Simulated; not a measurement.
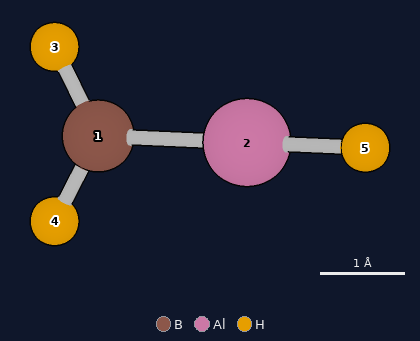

Figure 1. The structure as given in the input (ball-and-stick view, seen at a tilt; atoms are numbered from 1 in the order of the input). Sticks mark near contacts.

AlBH3: single-point calculation

System: AlBH3, multiplicity 2.
Method: UHF-CCSD(T), frozen core/def2-TZVPP.

The geometry comes from this level: PBE0-D4/def2-TZVP.

## Output
```
Functional definition: HF
  name "HF"
  cite "Fock, Z. Phys. 61, 126 (1930) doi:10.1007/BF01340294"
  parent pbe
  exchange = exact_x
  correlation = 0
these checks for a lower state are left out or cut short: cluster_reference
671 factors; integrals over basis functions are off by at most 1.2e-3 eV
mean field evaluation 1: about -7298.3738 eV, gradient 1.3e1 eV
mean field evaluation 2: about -7298.3751 eV, gradient 1.3e1 eV
mean field evaluation 4: about -7299.9915 eV, gradient 1.6e0 eV
mean field evaluation 8: about -7300.0867 eV, gradient 2.8e-1 eV
mean field evaluation 16: about -7298.7709 eV, gradient 2.3e-2 eV
mean field -7300.09384824 eV, -268.2735007414 hartree, gradient 2.5e-6 eV, S^2 0.766100; 2 other end points of the search recorded, 0 dependent functions left out
6 core orbitals not correlated: weight in the atoms' cores, before any rotation towards them, 1.000 or more for the frozen orbitals, at most 0.000 for the correlated occupied ones
reference -7300.09384824 eV, -268.2735007414 hartree; 5, 4 occupied and 104, 105 virtual orbitals, 671 factors
second order -4.66262578 eV of doubles, -0.00000000 eV of singles
cycle   1  -5.26695916 eV  change   -6.0e-1 eV  update   6.9e-2
cycle   2  -5.51894665 eV  change   -2.5e-1 eV  update   2.7e-2
cycle   3  -5.54258070 eV  change   -2.4e-2 eV  update   1.1e-2
cycle   4  -5.54114233 eV  change    1.4e-3 eV  update   5.5e-3
cycle   5  -5.54013013 eV  change    1.0e-3 eV  update   2.6e-3
cycle   6  -5.54038272 eV  change   -2.5e-4 eV  update   1.2e-3
cycle   7  -5.54068877 eV  change   -3.1e-4 eV  update   4.6e-4
cycle   8  -5.54074523 eV  change   -5.6e-5 eV  update   1.4e-4
cycle   9  -5.54071763 eV  change    2.8e-5 eV  update   6.3e-5
cycle  10  -5.54070054 eV  change    1.7e-5 eV  update   2.4e-5
cycle  11  -5.54070366 eV  change   -3.1e-6 eV  update   1.0e-5
```

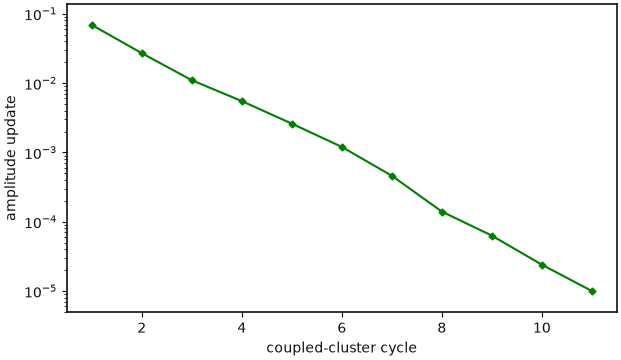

Figure 2. Convergence of the coupled-cluster equations: amplitude update against the coupled-cluster cycle. The residual falls at every step.

```
perturbative correction -0.19847924 eV, -0.0072939776 hartree
Total energy: -7305.83303114 eV, -268.4844118230 hartree
Checks for a lower state left out: cluster_reference
```

This output came from the following input.

## The input
```yaml
crystal:
  periodic: [false, false, false]
  atoms:
    - {symbol: B, position_ang: [-0.230947, -0.831180, 0.178428]}
    - {symbol: Al, position_ang: [0.291921, 1.050539, -0.225177]}
    - {symbol: H, position_ang: [-1.269117, -1.043637, 0.734893]}
    - {symbol: H, position_ang: [0.500640, -1.723038, -0.140907]}
    - {symbol: H, position_ang: [0.707502, 2.547317, -0.547237]}
basis:
  gaussian: {orbitals: def2-TZVPP}
magnetization: {spin_polarized: true, initial_magnetization: 1}
correlation: {method: ccsd_t}
scf: {omitted_lower_state_checks: [cluster_reference]}
```

Run as:
```bash
dft run in.yaml --threads 2 --pin off --events-out ev --progress --plain --max-ram 4352MiB
```

## Key numbers

- outcome: converged
- total energy: −7305.8330 eV
- mean-field energy: −7300.0938 eV
- CCSD correlation: −5.5407 eV
- (T) correction: −0.1985 eV
- T1 diagnostic: 0.022
- ⟨S²⟩: 0.766
- SCF solution under orbital rotations: stable
- hardware: 2 threads of Intel Xeon @ 2.50GHz, 11 GiB of memory available, shared host
- wall time: 9 s (CPU time 17 s)
- peak memory: 0.86 GiB
